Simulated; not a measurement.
**The cluster B₂P₂+: the relaxed shape and its frontier levels**

Aim: characterise the cluster B₂P₂+ as a doublet: its structure, frontier levels and distribution of charge and spin.

Method: UKS PBE0-D4/def2-TZVP; program: unnamed code, Gaussian basis.

The runs, in order: a search for the lowest solution at PBE0-D4/def2-SVP; a single point at PBE0-D4/def2-TZVP.

## (1) The relaxed structure

The doublet was relaxed beforehand with PBE-D4/def2-TZVP. At that level it is the lowest of the isomers that a small search found.

4 atoms, charge 1, spin multiplicity 2.

Atoms are counted from 1 here; the program's logs count them from 0.

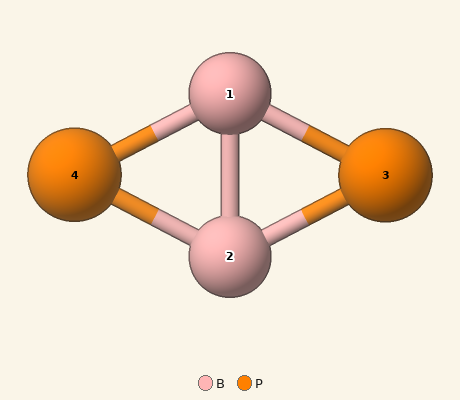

The structure; boron pink, phosphorus orange; atoms are numbered from 1 in the order of the file.

Geometry (Å):

```xyz
4
charge 1, multiplicity 2
B     0.0783   -0.8197    0.2477
B    -0.0770    0.8203   -0.2463
P    -1.1031    0.2519    1.1833
P     1.1019   -0.2525   -1.1848
```

The ion is computed in the gas phase, without counter-ions or solvent.

Bonds by kind at the end (by distance):

```csv
bond,count,shortest (Å),longest (Å)
B–P,4,1.849,1.850
B–B,1,1.720,1.720
```

## (2) Searching for the lowest solution, PBE0-D4/def2-SVP

start.molden holds the orbitals of an earlier run on this state, given as this run's starting guess.

Input file in.yaml:

```yaml
crystal:
  periodic: [false, false, false]
  atoms:
    - {symbol: B, position_ang: [0.078296, -0.819741, 0.247669]}
    - {symbol: B, position_ang: [-0.077023, 0.820283, -0.246272]}
    - {symbol: P, position_ang: [-1.103125, 0.251929, 1.183347]}
    - {symbol: P, position_ang: [1.101862, -0.252472, -1.184754]}
basis:
  gaussian: {orbitals: def2-SVP, initial_orbitals: start.molden}
total_charge: 1
magnetization: {spin_polarized: true, initial_magnetization: 1}
hamiltonian: {xc: pbe0, dispersion: d4}
output: {orbitals: {seedname: orbitals}}
```

Run with:

```
> dft run in.yaml --threads 4 --pin off --events-out ev --progress --plain --max-ram 3916MiB
```

The log of the run:

```text
Functional definition: PBE0
  name "PBE0"
  cite "Adamo & Barone, J. Chem. Phys. 110, 6158 (1999) doi:10.1063/1.478522"
  cite "Perdew, Burke & Ernzerhof, Phys. Rev. Lett. 77, 3865 (1996) doi:10.1103/PhysRevLett.77.3865"
  parent pbe
  parameter a = 0.25
  parameter kappa = 0.804
  parameter beta = 0.06672455060314922
  exchange = (1 - a)*pbe_x(kappa = kappa, mu = beta*pi^2/3) + a*exact_x
  correlation = pbe_c(beta = beta)
605 factors; integrals over basis functions are off by at most 1.4e-3 eV
mean field evaluation 1: about -19902.5979 eV, gradient 4.7e0 eV
mean field evaluation 2: about -19902.7066 eV, gradient 1.4e-1 eV
mean field evaluation 4: about -19902.7893 eV, gradient 7.3e-1 eV
mean field evaluation 8: about -19902.7947 eV, gradient 1.8e-2 eV
mean field evaluation 16: about -19902.7947 eV, gradient 1.5e-5 eV
mean field evaluation 32: about -19902.7947 eV, gradient 3.0e-3 eV
mean field evaluation 64: about -19902.6541 eV, gradient 4.9e-2 eV
mean field -19902.79470741 eV, -731.4142148984 hartree, gradient 9.4e-6 eV, S^2 0.777761; 10 other end points of the search recorded, 0 dependent functions left out
reference -19902.79472849 eV, -731.4142156732 hartree; 20, 19 occupied and 44, 45 virtual orbitals, 605 factors
Total energy: -19902.90011199 eV, -731.4180884453 hartree
```

Run time: 4.6 s. Hardware: 4 threads of Arm Neoverse V2, shared host.

Report: HOMO -12.76 eV, LUMO -11.06 eV (over both spins); ⟨S²⟩ 0.778 (pure: 0.75); the next solution that the search met lies 0.141 eV higher.

## (3) Single point, PBE0-D4/def2-TZVP

Changes to in.yaml since step 2:

```diff
@@ -8,3 +8,3 @@
 basis:
-  gaussian: {orbitals: def2-SVP, initial_orbitals: start.molden}
+  gaussian: {orbitals: def2-TZVP, initial_orbitals: start.molden}
 total_charge: 1
@@ -12,2 +12,3 @@
 hamiltonian: {xc: pbe0, dispersion: d4}
-output: {orbitals: {seedname: orbitals}}
+scf: {omitted_lower_state_checks: [starts]}
+output: {forces: true, orbitals: {seedname: orbitals}}
```

Same command.

The log of the run:

```text
Functional definition: PBE0
  name "PBE0"
  cite "Adamo & Barone, J. Chem. Phys. 110, 6158 (1999) doi:10.1063/1.478522"
  cite "Perdew, Burke & Ernzerhof, Phys. Rev. Lett. 77, 3865 (1996) doi:10.1103/PhysRevLett.77.3865"
  parent pbe
  parameter a = 0.25
  parameter kappa = 0.804
  parameter beta = 0.06672455060314922
  exchange = (1 - a)*pbe_x(kappa = kappa, mu = beta*pi^2/3) + a*exact_x
  correlation = pbe_c(beta = beta)
these checks for a lower state are left out or cut short: starts
902 factors; their error is unknown
mean field evaluation 1: about -19908.6855 eV, gradient 7.8e1 eV
mean field evaluation 2: about -19910.5242 eV, gradient 2.1e0 eV
mean field evaluation 4: about -19910.5701 eV, gradient 5.6e-2 eV
mean field evaluation 8: about -19910.5702 eV, gradient 1.5e-5 eV
mean field -19910.57016770 eV, -731.6999577939 hartree, gradient 6.3e-6 eV, S^2 0.777663; 0 other end points of the search recorded, 0 dependent functions left out
the calculation of the forces begins
reference -19910.57019510 eV, -731.6999588007 hartree; 20, 19 occupied and 116, 117 virtual orbitals, 902 factors
Total energy: -19910.67557860 eV, -731.7038315728 hartree
Atom 0 at     0.078296    -0.819741     0.247669 Å, force     0.000965     0.021722    -0.012870 eV/Å
Atom 1 at    -0.077023     0.820283    -0.246272 Å, force     0.005359    -0.024667     0.001101 eV/Å
Atom 2 at    -1.103125     0.251929     1.183347 Å, force     0.484467    -0.110078    -0.517828 eV/Å
Atom 3 at     1.101862    -0.252472    -1.184754 Å, force    -0.490791     0.113023     0.529596 eV/Å
Dipole moment:     0.000593     0.000069     0.000044 e Å
Checks for a lower state left out: starts
```

It took 4.8 s on 4 threads of Arm Neoverse V2, shared host.

HOMO -12.65 eV, LUMO -10.91 eV (over both spins); ⟨S²⟩ 0.778 (pure: 0.75).

Mulliken charges, from this run's orbitals:

```
atom  value (e)
  B1       0.08
  B2       0.08
  P3       0.42
  P4       0.42
```

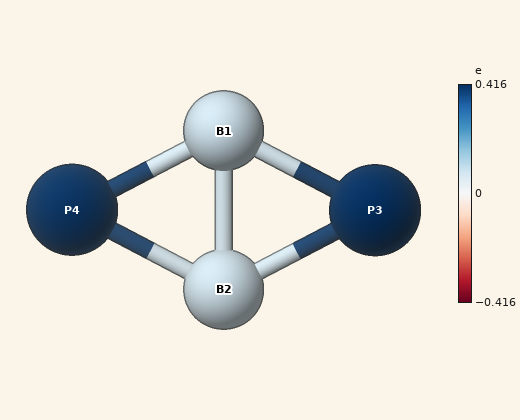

Mulliken charges, from this run's orbitals, as colours on the atoms.

Mulliken spin populations:

```csv
atom,value (e)
B1,0.59
B2,0.59
P3,-0.09
P4,-0.09
```

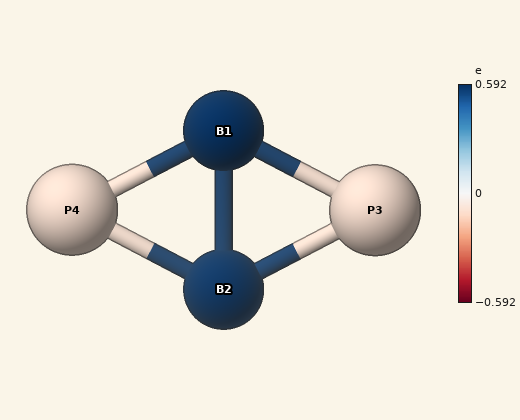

Mulliken spin populations, as colours on the atoms.

Largest Mayer bond orders: B1–P3 1.21; B1–P4 1.21; B2–P3 1.21; B2–P4 1.21; B1–B2 0.73; P3–P4 0.36.

## (4) Outcome

| quantity | value |
| --- | --- |
| point group | D2h |
| commonest bond | B–P, 4 of mean length 1.849 Å |
| HOMO, LUMO at PBE0-D4/def2-TZVP (over both spins) | -12.65, -10.91 eV |
| ⟨S²⟩ | 0.778 |

In words: No usable vibrations, so a minimum isn't proven. Whether this spin is the lowest isn't tested here.
